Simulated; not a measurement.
# Charge states of O_i in NbPO₅

An O interstitial, placed in a void with 4 neighbours (O_i) in NbPO₅ (P4/n), in a supercell of 56 atoms. The energies are LDA results of an electronic-structure code, at geometries from PBEsol. Formation energies are given with chemical potentials of the pure elements. For O this is the O-rich limit, where the defect costs the least; other conditions shift all charge states alike. The solid line is the lowest formation energy, dotted lines continue each charge state, and the slope is the charge.

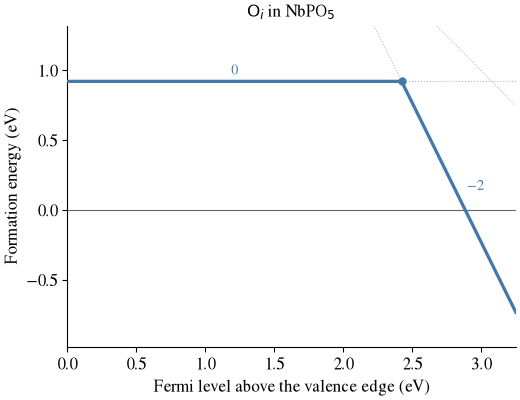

As the Fermi level rises through the gap, the lowest state goes 0 → −2. The transition level is ε(0/−2) = 2.42 eV above the valence edge. −1 is never the lowest state: the defect goes from 0 straight to −2, which is called negative-U behaviour. The formation energy is negative above about 2.9 eV; the crystal would take up the defect until the Fermi level leaves that range.

| charge state | formation energy at the valence edge (eV) | at the conduction edge (eV) |
| --- | --- | --- |
| +1 | 1.60 | 4.85 |
| 0 | 0.92 | 0.92 |
| −1 | 4.00 | 0.75 |
| −2 | 5.76 | −0.73 |

Charge states from +1 to −2 were run. Only this site was run; in some charge states another one may be lower. Charged states carry corrections for the periodic images and the potential's zero, of up to 0.28 eV. LDA gives a gap of 3.25 eV, probably less than the measured one, and it can misplace deep levels by several tenths of an eV. The host's structure is taken as given; whether NbPO₅ has it at room conditions isn't tested.

Values given without a source come from calculations.

Wall times in the study that this comes from, which may hold more runs than are used here, all on 4 threads of Arm Neoverse N1, shared host:

| run | level | formula | atoms | charge | k-mesh | cutoff | wall time |
| --- | --- | --- | --- | --- | --- | --- | --- |
| SCF | LDA | Nb8P8O41 | 57 | -2 | 1×1×1 | 420 eV | 29 s |
| SCF and fields at the nuclei | LDA, spin-polarised | Nb8P8O41 | 57 | -2 | 1×1×1 | 420 eV | 94 s |
| SCF and fields at the nuclei | LDA, spin-polarised | Nb8P8O41 | 57 | -1 | 1×1×1 | 420 eV | 80 s |
| SCF | LDA | Nb8P8O41 | 57 | 0 | 1×1×1 | 420 eV | 33 s |
| SCF and fields at the nuclei | LDA, spin-polarised | Nb8P8O41 | 57 | 0 | 1×1×1 | 420 eV | 2.1 min |
| SCF and fields at the nuclei | LDA, spin-polarised | Nb8P8O41 | 57 | +1 | 1×1×1 | 420 eV | 84 s |
| SCF | LDA | NbPO5 | 28 | 0 | 1×1×2 | 420 eV | 6.2 s |
| SCF and bands | LDA | NbPO5 | 14 | 0 | 5×5×7 | 420 eV | 2.4 min |
| place-levels (post-processing) | LDA | Nb8P8O41 | 57 | 0 | – | – | 0.54 s |

Each time is that of one step. Some steps read the files of earlier runs, which need not all be listed here.
